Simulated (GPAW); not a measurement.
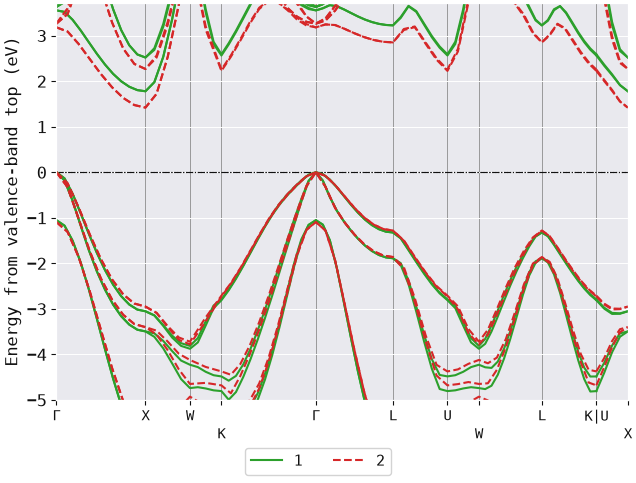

Band structures of zincblende BeTe, space group F-43m, 2 atoms in the primitive cell (cubic a = 5.540 Å), by two methods on the same cell. Each is counted from its own valence-band top.

### Which curve is which? The methods: LDA+SOC, SCAN+SOC.

1 is SCAN+SOC; 2 is LDA+SOC. SCAN+SOC gives a gap of 1.78 eV along the path and LDA+SOC gives a gap of 1.42 eV along the path.

Settings. SCAN+SOC: GPAW PAW data sets (gpaw-data 1.2.1), spin-orbit coupling, no magnetisation, 8×8×8 k mesh, 800 eV cutoff, Fermi-Dirac smearing of 0.05 eV (GPAW 26.7.0). LDA+SOC: the program's PAW data sets (release 1.2.1) made for this functional, spin-orbit coupling, no magnetisation, 8×8×8 k mesh, 800 eV cutoff, Fermi-Dirac smearing of 0.05 eV (GPAW 26.7.0).

The cell is at 4 GPa in SCAN+SOC and 1 GPa in LDA+SOC. Spin-orbit coupling was added after a scalar SCF, so levels and gaps hold it while energy, forces, pressure and moments don't. This program's spin-orbit splittings come out too wide for heavy elements. LDA, GGA and most meta-GGA functionals understate gaps. SCAN+SOC: the PAW data sets were made with another functional.

Wall-clock times with 2 atoms in the input: LDA band structure, 29 s; SCAN band structure, 1.9 min. They ran on one thread of Arm Neoverse V2. The times give a sense of scale, and aren't a controlled comparison. The hosts were shared with other jobs, which can slow a run.
